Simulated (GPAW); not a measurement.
# The Ti L₃ edge of TiH beside the emission into the same level

TiH in the cubic space group Fm3̄m, with a = 4.179 Å. The nearest neighbours of the Ti atom in question are six H at 2.09 Å. GPAW gave the spectrum, with LDA and dipole transitions into the empty bands. The core level stays filled, so the final states are those of the ground state. The lines are broadened by a Gaussian of 0.9 eV full width that widens to 3.5 eV at 25 eV.

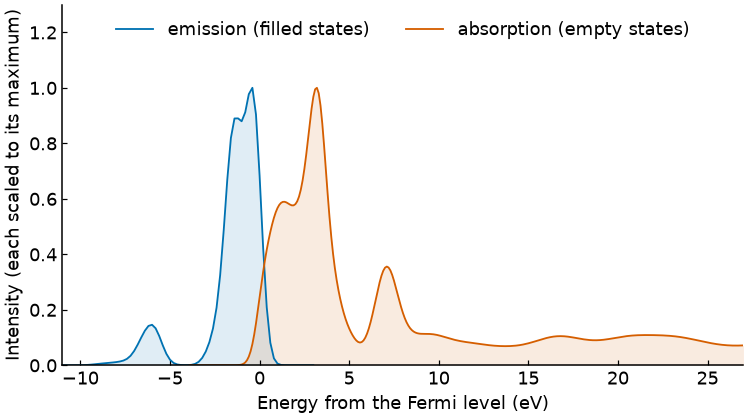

The emission is strongest 0.5 eV below the Fermi level, the absorption 3.2 eV above it. There is no gap on the mesh used, so the filled and empty parts meet. Both parts show the d and s character at the Ti atom: emission that of the filled bands, absorption that of the empty ones. Such bands belong to the neighbours as well. The L₂ edge, which follows at higher energy, isn't included. The coupling between the 2p hole and the 3d electrons, which reshapes the L edges of such metals, is left out. At the upper end the intensity may be too low, as the partial waves used there are incomplete. The missing core hole would change the absorption, in the first few eV most of all. The structure is taken as given: this run doesn't tell whether it is the form that the compound takes at room conditions.

Unless a measurement is named, the values are calculated.

What the underlying runs cost (GPAW, LDA, TiH, 2 atoms, cutoff 430 eV), all on 4 MPI ranks of Arm Neoverse V2, shared host:

| run | k-mesh | spectrum's k-mesh | empty bands | wall time |
| --- | --- | --- | --- | --- |
| SCF | 10×10×10 | – | – | 3.5 s |
| core-level spectrum | 14×14×14 | 13×13×13 | 19 | 7.7 s |
